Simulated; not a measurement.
# CdSe: what strain does to the gap

CdSe in the cubic space group F4̄3m, a = 6.134 Å. The plane perpendicular to [001] was stretched or squeezed and the cell left free along [001], as in a thin film on a substrate; bands by the unnamed code with r²SCAN. The gap is that between the band edges, searched over the whole zone.

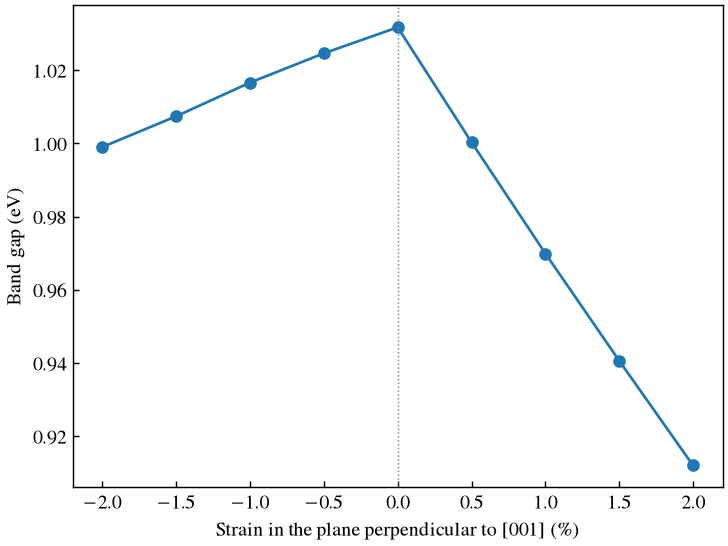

The gap is 1.03 eV without strain. At 0.5 % of compression it narrows by 7 meV, at 0.5 % of stretching it narrows by 31 meV. The two slopes differ since strain splits band edges that are degenerate in the cubic crystal. The gap itself is probably too small, as r²SCAN gaps mostly are. The runs have no spin–orbit coupling. CdSe usually takes another structure.

Unless a measurement is named, the values are calculated.

Wall times in the study that this comes from, which may hold more runs than are used here (unnamed code, r2SCAN, CdSe, 2 atoms, k-mesh 6×6×6, cutoff 500 eV), all on 4 threads of Arm Neoverse V2, shared host:

| run | dense mesh | runs | wall time |
| --- | --- | --- | --- |
| SCF | – | 15 | 1.6 to 3 s each |
| cell relaxation | – | 2 | 3.1 to 5.3 s each |
| SCF, dense-mesh levels and bands, from a saved state | 12×12×12 | 9 | 5.1 to 10 s each |
| SCF and states at listed k-points, from a saved state | – | 9 | 5.1 to 5.9 s each |

Each time is that of one step. Some steps read the files of earlier runs, which need not all be listed here.
